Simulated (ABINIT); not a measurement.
# Beyond one shot: AlP (F-43m)

Aim: iterate the self-energy on AlP (F-43m) and follow the gap from cycle to cycle.

Calculated with ABINIT 10.8.3; PBE and many-body steps on it, plane waves.

## 1. The structure

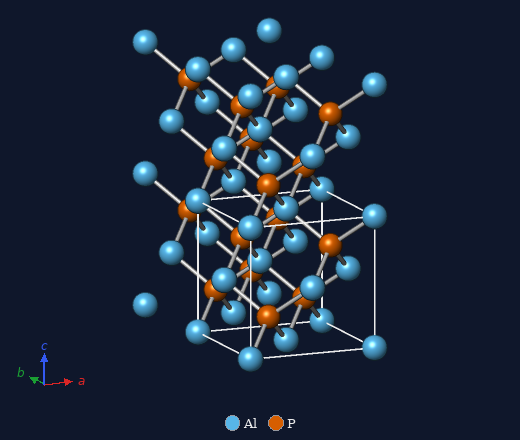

The starting structure, seen slightly off an axis (aluminium blue, phosphorus orange). 1×2×2 cells are drawn. This picture shows the conventional cell, with its axes. Bonds to atoms that aren't drawn are left out. Some periodic images of atoms are drawn too.

The cell and positions are those that the Materials Project relaxed with its own functionals (PBE, PBE+U or r2SCAN), kept fixed.

## 2. Empty states on the mesh, 4×4×4 mesh, 315 bands

This step: ABINIT 10.8.3; DFT, PBE, plane waves, norm-conserving pseudopotentials.

The sums over transitions need many empty states on a uniform mesh; this step solves for them.

The input, run.abi:

```
acell 3*1.0 Angstrom
rprim 
  -0.000000000000 2.736483713000 2.736483713000
  2.736483713000 -0.000000000000 2.736483713000
  2.736483713000 2.736483713000 -0.000000000000
ntypat 2
znucl 13 15
natom 2
typat 1 2
xred 
  0.000000000000 0.000000000000 0.000000000000
  0.750000000000 0.750000000000 0.750000000000
pp_dirpath "pseudos"
pseudos "Al.upf, P.upf"
ecut 18
ngkpt 4 4 4
nshiftk 1
shiftk 0 0 0
kptopt 1
chksymbreak 0
irdden 1
istwfk *1
nband 315
prtvol 0
optdriver 6
gwr_task "HDIAGO"
paral_kgb 0
occopt 1
indata_prefix "in"
outdata_prefix "out"
tmpdata_prefix "tmp"
```

The run is started by

```console
$ OMP_NUM_THREADS=1 mpirun -n 8 abinit run.abi > log
```

Output:

```text
.Version 10.8.3 of ABINIT. v10.8.2 released Aug 2026.

 Symmetries : space group F-4 3 m (#216); Bravais cF (face-center cubic)
[... echo of the input left out ...]
== DATASET  1 ==================================================================
-   mpi_nproc: 8, omp_nthreads: 1 (-1 if OMP is not activated)

--- !DatasetInfo
iteration_state: {dtset: 1, }
dimensions: {natom: 2, nkpt: 8, mband: 315, nsppol: 1, nspinor: 1, nspden: 1, mpw: 1036, }
cutoff_energies: {ecut:  18.0, pawecutdg:  -1.0, }
[...]
Indirect band gap semiconductor
 Fundamental gap:     1.587 (eV)
   VBM:     3.774 (eV) at k: [ 0.0000E+00,  0.0000E+00,  0.0000E+00]
   CBM:     5.362 (eV) at k: [ 5.0000E-01,  5.0000E-01,  0.0000E+00]
 Direct gap:         3.223 (eV) at k: [ 0.0000E+00,  0.0000E+00,  0.0000E+00]

== END DATASET(S) ==============================================================
================================================================================

 -outvars: echo values of variables after computation  --------
           etotal      0.0000000000E+00
            nband         315
             nkpt           8
          spgroup         216
 [... the other variables as echoed above ...]

 Calculation completed.
```

Elapsed: 5.2 s, on 8 MPI ranks of Arm Neoverse N1, shared host; peak memory 0.53 GiB.

Numbers from this step:

| Item | Value |
| --- | --- |
| gap | 1.587 eV |
| k of the valence top | 0, 0, 0 |
| k of the conduction bottom | 0.5, 0.5, 0 |
| least direct gap | 3.223 eV |
| k points computed | 8 |
| lowest point of the top converged band, above the valence top | 203.1023 eV |

On this mesh the gap is 1.587 eV.

The density comes from a self-consistent run that is not shown.

## 3. Screening, 4×4×4 mesh, 307 bands, screening to 359.2 eV

The RPA dielectric matrix is built and inverted for each q.

This step: RPA screening on PBE, plane waves, norm-conserving pseudopotentials.

Edit run.abi of step 2 so:

```diff
@@ -20,10 +20,11 @@
 chksymbreak 0
-irdden 1
 istwfk *1
-nband 315
-prtvol 0
-optdriver 6
-gwr_task "HDIAGO"
-paral_kgb 0
 occopt 1
+irdwfk 1
+optdriver 3
+nband 307
+ecuteps 13.2
+inclvkb 2
+awtr 1
+symchi 1
 indata_prefix "in"
```

Output:

```text
.Version 10.8.3 of ABINIT. v10.8.2 released Aug 2026.

 Symmetries : space group F-4 3 m (#216); Bravais cF (face-center cubic)
[... echo of the input left out ...]
== DATASET  1 ==================================================================
-   mpi_nproc: 8, omp_nthreads: 1 (-1 if OMP is not activated)

--- !DatasetInfo
iteration_state: {dtset: 1, }
dimensions: {natom: 2, nkpt: 8, mband: 307, nsppol: 1, nspinor: 1, nspden: 1, mpw: 1036, }
cutoff_energies: {ecut:  18.0, pawecutdg:  -1.0, }
electrons: {nelect:   8.00000000E+00, charge:   0.00000000E+00, occopt:   1.00000000E+00, tsmear:   1.00000000E-02, }

 SCREENING: Calculation of the susceptibility and dielectric matrices

 Based on a program developped by R.W. Godby, V. Olevano, G. Onida, and L. Reining.
 Incorporated in ABINIT by V. Olevano, G.-M. Rignanese, and M. Torrent.
.Using double precision arithmetic ; gwpc =  8

[... cell and pseudopotentials left out ...]
--------------------------------------------------------------------------------

 ==== K-mesh for the wavefunctions ====
 Number of points in the irreducible wedge :     8
[... list of points left out ...]
 Together with 24 symmetry operations and time-reversal symmetry
 yields    64 points in the full Brillouin Zone.

 ==== Q-mesh for the screening function ====
 Number of points in the irreducible wedge :     8
[... list of points left out ...]
 Together with 24 symmetry operations and time-reversal symmetry
 yields    64 points in the full Brillouin Zone.

 setmesh: FFT mesh size selected  =    25x   25x   25
          total number of points  =        15625

 vcoul_init : cutoff-mode = AUXILIARY_FUNCTION
 q-points for optical limit:   1
     1)      0.000010    0.000020    0.000030

- screening: taking advantage of time-reversal symmetry
- Maximum band index for partially occupied states nbvw = 4
- Remaining bands to be divided among processors   nbcw = 303
- Number of bands treated by each node ~37

 Number of electrons calculated from density =    8.0000; Expected =    8.0000
 average of density, n =  0.028926
 r_s =    2.0209
 omega_plasma =   16.4058 [eV]

 calculating chi0 at frequencies [eV] :
  1    0.000000E+00    0.000000E+00
  2    0.000000E+00    1.640582E+01

--------------------------------------------------------------------------------
  q-point number  1        q = ( 0.000000, 0.000000, 0.000000) [r.l.u.]
--------------------------------------------------------------------------------
[... chi0 elements left out ...]
 For q-point:  0.000010 0.000020 0.000030
  dielectric constant =  10.7344
  dielectric constant without local fields =  12.2239

  Average fulfillment of the sum rule on Im[epsilon] for q-point    1 :     94.68  [%]
[... wings left out ...]
  q-point number  2        q = ( 0.250000, 0.000000, 0.000000) [r.l.u.]
--------------------------------------------------------------------------------
[... chi0 elements left out ...]
  Average fulfillment of the sum rule on Im[epsilon] for q-point    2 :     94.97  [%]

 [... 6 further q-points ...]
```

The job ended after 77 s (8 MPI ranks; peak memory 1.4 GiB).

This step gave:

| Item | Value |
| --- | --- |
| ε∞ with local fields, on this mesh, along the program's q direction | 10.73 |
| the same without local fields | 12.22 |
| plasma frequency | 16.41 eV |
| plane waves in the screening matrix | 609 |

Local fields lower ε∞ by 12 %. On a Γ-centred mesh this coarse the value itself is usually too large, while a short band sum pulls it down.

## 4. G0W0

The self-energy is evaluated for the states that the input lists, and the levels follow from it, in one-shot runs by the linearised quasiparticle equation.

This step: G0W0 on PBE, plane waves, norm-conserving pseudopotentials.

Edit run.abi of step 3 so:

```diff
@@ -23,8 +23,19 @@
 irdwfk 1
-optdriver 3
+optdriver 4
 nband 307
+gwcalctyp 0
+ecutsigx 18
+symsigma 1
+nkptgw 3
+kptgw 
+  0.0000000000 0.0000000000 0.0000000000
+  0.5000000000 0.5000000000 0.0000000000
+  0.5000000000 0.0000000000 0.0000000000
+bdgw 
+  2 8
+  3 6
+  3 7
 ecuteps 13.2
-inclvkb 2
-awtr 1
-symchi 1
+irdscr 1
+ppmodel 1
 indata_prefix "in"
```

Output:

```text
.Version 10.8.3 of ABINIT. v10.8.2 released Aug 2026.

 Symmetries : space group F-4 3 m (#216); Bravais cF (face-center cubic)
[... echo of the input left out ...]
== DATASET  1 ==================================================================
-   mpi_nproc: 8, omp_nthreads: 1 (-1 if OMP is not activated)

--- !DatasetInfo
iteration_state: {dtset: 1, }
dimensions: {natom: 2, nkpt: 8, mband: 307, nsppol: 1, nspinor: 1, nspden: 1, mpw: 1036, }
cutoff_energies: {ecut:  18.0, pawecutdg:  -1.0, }
electrons: {nelect:   8.00000000E+00, charge:   0.00000000E+00, occopt:   1.00000000E+00, tsmear:   1.00000000E-02, }

 SIGMA: Calculation of the GW corrections

 Based on a program developped by R.W. Godby, V. Olevano, G. Onida, and L. Reining.
 Incorporated in ABINIT by V. Olevano, G.-M. Rignanese, and M. Torrent.
.Using double precision arithmetic ; gwpc =  8

[... cell and pseudopotentials left out ...]
--------------------------------------------------------------------------------

 ==== K-mesh for the wavefunctions ====
 Number of points in the irreducible wedge :     8
[... list of points left out ...]
 Together with 24 symmetry operations and time-reversal symmetry
 yields    64 points in the full Brillouin Zone.

 ==== Q-mesh for screening function ====
 Number of points in the irreducible wedge :     8
[... list of points left out ...]
 Together with 24 symmetry operations and time-reversal symmetry
 yields    64 points in the full Brillouin Zone.

 vcoul_init : cutoff-mode = AUXILIARY_FUNCTION
 q-points for optical limit:   1
     1)      0.000010    0.000020    0.000030
 setmesh: FFT mesh size selected  =    27x   27x   27
          total number of points  =        19683

 Number of electrons calculated from density =    8.0000; Expected =    8.0000
 average of density, n =  0.028926
 r_s =    2.0209
 omega_plasma =   16.4058 [eV]

 === KS Band Gaps ===
  >>>> For spin  1
   Minimum direct gap =   3.2230 [eV], located at k-point      :   0.0000  0.0000  0.0000
   Fundamental gap    =   1.5875 [eV], Top of valence bands at :   0.0000  0.0000  0.0000
                                       Bottom of conduction at :   0.5000  0.5000  0.0000
 SIGMA fundamental parameters:
 PLASMON POLE MODEL  1
 number of plane-waves for SigmaX                  965
 number of plane-waves for SigmaC and W            609
 number of plane-waves for wavefunctions           965
 number of bands                                   307
 number of independent spin polarizations            1
 number of spinorial components                      1
 number of k-points in IBZ                           8
 number of q-points in IBZ                           8
 number of symmetry operations                      24
 number of k-points in BZ                           64
 number of q-points in BZ                           64
 number of frequencies for dSigma/dE                 9
 frequency step for dSigma/dE [eV]                0.25
 number of omega for Sigma on real axis              0
 max omega for Sigma on real axis  [eV]           0.00
 zcut for avoiding poles [eV]                     0.10

 EPSILON^-1 parameters (SCR file):
 dimension of the eps^-1 matrix on file            609
 dimension of the eps^-1 matrix used               609
 number of plane-waves for wavefunctions           965
 number of bands                                   307
 number of q-points in IBZ                           8
 number of frequencies                               2
 number of real frequencies                          1
 number of imag frequencies                          1

 matrix elements of self-energy operator (all in [eV])

 Perturbative Calculation

--- !SelfEnergy_ee
iteration_state: {dtset: 1, }
kpoint     : [   0.000,    0.000,    0.000, ]
spin       : 1
KS_gap     :    3.223
QP_gap     :    4.130
Delta_QP_KS:    0.907
data: !SigmaeeData |
     Band     E0 <VxcDFT>   SigX SigC(E0)      Z dSigC/dE  Sig(E)    E-E0       E
        2   3.774 -11.888 -14.159   1.204   0.765  -0.308 -12.704  -0.815   2.959
        3   3.774 -11.888 -14.159   1.204   0.765  -0.308 -12.704  -0.815   2.959
        4   3.774 -11.888 -14.159   1.204   0.765  -0.308 -12.704  -0.815   2.959
        5   6.997 -10.045  -5.478  -4.450   0.778  -0.285  -9.954   0.091   7.089
        6   8.322  -9.511  -4.889  -4.403   0.776  -0.288  -9.341   0.170   8.492
        7   8.322  -9.511  -4.889  -4.403   0.776  -0.288  -9.341   0.170   8.492
[...]
--- !SelfEnergy_ee
iteration_state: {dtset: 1, }
kpoint     : [   0.500,    0.500,    0.000, ]
spin       : 1
KS_gap     :    3.678
QP_gap     :    4.583
Delta_QP_KS:    0.905
data: !SigmaeeData |
     Band     E0 <VxcDFT>   SigX SigC(E0)      Z dSigC/dE  Sig(E)    E-E0       E
[...]
--- !SelfEnergy_ee
iteration_state: {dtset: 1, }
kpoint     : [   0.500,    0.000,    0.000, ]
spin       : 1
KS_gap     :    3.542
QP_gap     :    4.514
Delta_QP_KS:    0.972
data: !SigmaeeData |
     Band     E0 <VxcDFT>   SigX SigC(E0)      Z dSigC/dE  Sig(E)    E-E0       E
[...]
5   6.556  -9.554  -5.290  -4.108   0.784  -0.276  -9.432   0.122   6.678
        6   8.586  -9.194  -4.496  -4.456   0.779  -0.283  -9.005   0.189   8.775
        7   8.586  -9.194  -4.496  -4.456   0.779  -0.283  -9.005   0.189   8.775

== END DATASET(S) ==============================================================
================================================================================

 -outvars: echo values of variables after computation  --------
           etotal      0.0000000000E+00
            nband         307
             nkpt           8
          spgroup         216
 [... the other variables as echoed above ...]

 Calculation completed.
```

Run time: 3.4 min. Hardware: 8 MPI ranks; peak memory 2.7 GiB.

This step gave:

```
G0W0 gap on the points computed              : 2.409 eV
starting gap on the mesh                     : 1.587 eV
k of the valence top                         : 0, 0, 0
k of the conduction bottom                   : 0.5, 0.5, 0
Z at the valence top                         : 0.765
Z at the conduction bottom                   : 0.794
least direct G0W0 gap on the computed points : 4.130 eV
```

The gap on the mesh goes from 1.59 eV to 2.41 eV, a correction of +0.82 eV.

## 5. evGW0, cycle 1

This step: evGW0 on PBE, plane waves, norm-conserving pseudopotentials.

Edit run.abi of step 4 so:

```diff
@@ -25,14 +25,24 @@
 nband 307
-gwcalctyp 0
+gwcalctyp 10
 ecutsigx 18
 symsigma 1
-nkptgw 3
+nkptgw 8
 kptgw 
   0.0000000000 0.0000000000 0.0000000000
+  0.2500000000 0.0000000000 0.0000000000
+  0.5000000000 0.0000000000 0.0000000000
+  0.2500000000 0.2500000000 0.0000000000
+  0.5000000000 0.2500000000 0.0000000000
+  -0.2500000000 0.2500000000 0.0000000000
   0.5000000000 0.5000000000 0.0000000000
-  0.5000000000 0.0000000000 0.0000000000
+  -0.2500000000 0.5000000000 0.2500000000
 bdgw 
-  2 8
-  3 6
-  3 7
+  1 8
+  1 8
+  1 8
+  1 8
+  1 8
+  1 8
+  1 8
+  1 8
 ecuteps 13.2
```

Output:

```text
.Version 10.8.3 of ABINIT. v10.8.2 released Aug 2026.

 Symmetries : space group F-4 3 m (#216); Bravais cF (face-center cubic)
[... echo of the input left out ...]
== DATASET  1 ==================================================================
-   mpi_nproc: 8, omp_nthreads: 1 (-1 if OMP is not activated)

--- !DatasetInfo
iteration_state: {dtset: 1, }
dimensions: {natom: 2, nkpt: 8, mband: 307, nsppol: 1, nspinor: 1, nspden: 1, mpw: 1036, }
cutoff_energies: {ecut:  18.0, pawecutdg:  -1.0, }
electrons: {nelect:   8.00000000E+00, charge:   0.00000000E+00, occopt:   1.00000000E+00, tsmear:   1.00000000E-02, }

 SIGMA: Calculation of the GW corrections

 Based on a program developped by R.W. Godby, V. Olevano, G. Onida, and L. Reining.
 Incorporated in ABINIT by V. Olevano, G.-M. Rignanese, and M. Torrent.
.Using double precision arithmetic ; gwpc =  8

[... cell and pseudopotentials left out ...]
--------------------------------------------------------------------------------

 ==== K-mesh for the wavefunctions ====
 Number of points in the irreducible wedge :     8
[... list of points left out ...]
 Together with 24 symmetry operations and time-reversal symmetry
 yields    64 points in the full Brillouin Zone.

 ==== Q-mesh for screening function ====
 Number of points in the irreducible wedge :     8
[... list of points left out ...]
 Together with 24 symmetry operations and time-reversal symmetry
 yields    64 points in the full Brillouin Zone.

 vcoul_init : cutoff-mode = AUXILIARY_FUNCTION
 q-points for optical limit:   1
     1)      0.000010    0.000020    0.000030
 setmesh: FFT mesh size selected  =    27x   27x   27
          total number of points  =        19683

 Number of electrons calculated from density =    8.0000; Expected =    8.0000
[...]
QP_gap     :    4.583
Delta_QP_KS:    0.905
data: !SigmaeeData |
     Band     E_DFT   <VxcDFT>   E(N-1)  <Hhartree>   SigX  SigC[E(N-1)]    Z     dSigC/dE  Sig[E(N)]  DeltaE  E(N)_pert E(N)_diago
[...]
--- !SelfEnergy_ee
iteration_state: {dtset: 1, }
kpoint     : [  -0.250,    0.500,    0.250, ]
spin       : 1
KS_gap     :    7.113
QP_gap     :    8.001
Delta_QP_KS:    0.888
data: !SigmaeeData |
     Band     E_DFT   <VxcDFT>   E(N-1)  <Hhartree>   SigX  SigC[E(N-1)]    Z     dSigC/dE  Sig[E(N)]  DeltaE  E(N)_pert E(N)_diago
[...]
7     9.916    -9.286     9.916    19.202    -4.532    -4.588     0.778    -0.286    -9.157     0.129    10.045    10.082
        8    10.120    -9.133    10.120    19.253    -3.924    -5.062     0.763    -0.311    -9.021     0.112    10.232    10.266

 New Fermi energy :        1.484204E-01 Ha ,    4.038725E+00 eV
 New Exchange energy :    -2.222783E+00 Ha ,   -6.048501E+01 eV

 === QP Band Gaps ===
  >>>> For spin  1
   Minimum direct gap =   4.4068 [eV], located at k-point      :   0.0000  0.0000  0.0000
   Fundamental gap    =   2.6617 [eV], Top of valence bands at :   0.0000  0.0000  0.0000
                                       Bottom of conduction at :   0.5000  0.5000  0.0000

 writing QP data on file : out_QPS

 Convergence of QP corrections
 >>>>> For spin  1 <<<<<
.  kptgw no:  1; Maximum DeltaE = (  -0.815   0.000) for band index:  4
.  kptgw no:  2; Maximum DeltaE = (  -0.854   0.000) for band index:  2
.  kptgw no:  3; Maximum DeltaE = (  -0.939   0.000) for band index:  2
[...]
.  kptgw no:  7; Maximum DeltaE = (  -0.899   0.000) for band index:  3
.  kptgw no:  8; Maximum DeltaE = (  -0.896  -0.000) for band index:  3

== END DATASET(S) ==============================================================
================================================================================

 -outvars: echo values of variables after computation  --------
           etotal      0.0000000000E+00
            nband         307
             nkpt           8
          spgroup         216
 [... the other variables as echoed above ...]

 Calculation completed.
```

It took 25 min on 8 MPI ranks; peak memory 2.9 GiB.

Numbers from this step:

```yaml
quasiparticle_gap_on_the_mesh: 2.662 eV
gap_of_the_density_functional_on_the_mesh: 1.587 eV
k_of_the_valence_top: 0, 0, 0
k_of_the_conduction_bottom: 0.5, 0.5, 0
z_at_the_valence_top: 0.765
z_at_the_conduction_bottom: 0.794
least_direct_quasiparticle_gap_on_the_computed_points: 4.407 eV
```

Against G0W0 in ABINIT (4×4×4 mesh, 307 bands, screening to 359.2 eV, Godby-Needs plasmon pole), the gap moves by +0.253 eV. This first cycle still uses the starting levels; it takes the full correction, at all points of the mesh, and its linearised value is 2.409 eV.

## 6. evGW0, cycle 2

The corrected levels of the last cycle go back in.

Edit run.abi of step 5 so:

```diff
@@ -50,2 +50,3 @@
 ppmodel 1
+irdqps 1
 indata_prefix "in"
```

Output:

```text
.Version 10.8.3 of ABINIT. v10.8.2 released Aug 2026.

 Symmetries : space group F-4 3 m (#216); Bravais cF (face-center cubic)
[... echo of the input left out ...]
== DATASET  1 ==================================================================
-   mpi_nproc: 8, omp_nthreads: 1 (-1 if OMP is not activated)

--- !DatasetInfo
iteration_state: {dtset: 1, }
dimensions: {natom: 2, nkpt: 8, mband: 307, nsppol: 1, nspinor: 1, nspden: 1, mpw: 1036, }
cutoff_energies: {ecut:  18.0, pawecutdg:  -1.0, }
[...]
.  kptgw no:  3; Maximum DeltaE = (  -0.239   0.003) for band index:  1
[...]
.  kptgw no:  7; Maximum DeltaE = (   0.082  -0.000) for band index:  3
.  kptgw no:  8; Maximum DeltaE = (  -0.084   0.009) for band index:  1

== END DATASET(S) ==============================================================
================================================================================

 -outvars: echo values of variables after computation  --------
           etotal      0.0000000000E+00
            nband         307
             nkpt           8
          spgroup         216
 [... the other variables as echoed above ...]

 Calculation completed.
```

Elapsed: 26 min, on 8 MPI ranks; peak memory 2.9 GiB.

Numbers from this step:

```yaml
quasiparticle_gap_on_the_mesh: 2.536 eV
gap_of_the_density_functional_on_the_mesh: 1.587 eV
k_of_the_valence_top: 0, 0, 0
k_of_the_conduction_bottom: 0.5, 0.5, 0
least_direct_quasiparticle_gap_on_the_computed_points: 4.266 eV
```

Against the cycle before, the gap moves by −0.126 eV.

[end of part 1 of 3]

[Paths, hosts, dates, memory and timing lines, banners, echoed tables and standing remarks are left out of the program output.]

[Logs are printed without paths, hosts, clocks, repeated set-up lines and the standing remarks that a program may print on its own settings, such as how far it seeks lower states.]

[Runs of the session that timed out or met a known fault of the program may be left out.]

[Hosts, paths, dates, database ids (printed as entryN), source tags and the programs' standing remarks are cut or masked in the printed files.]

[G0W0 gaps are taken among the corrected bands and points alone; a level outside them can change the order at an edge.]

[Where the unnamed code stands beside ABINIT at settings called matched, ABINIT's density can come from a denser mesh and the files from another edition; pairs whose starting gaps differed by over 0.03 eV were left out, so agreement reads better than it is.]
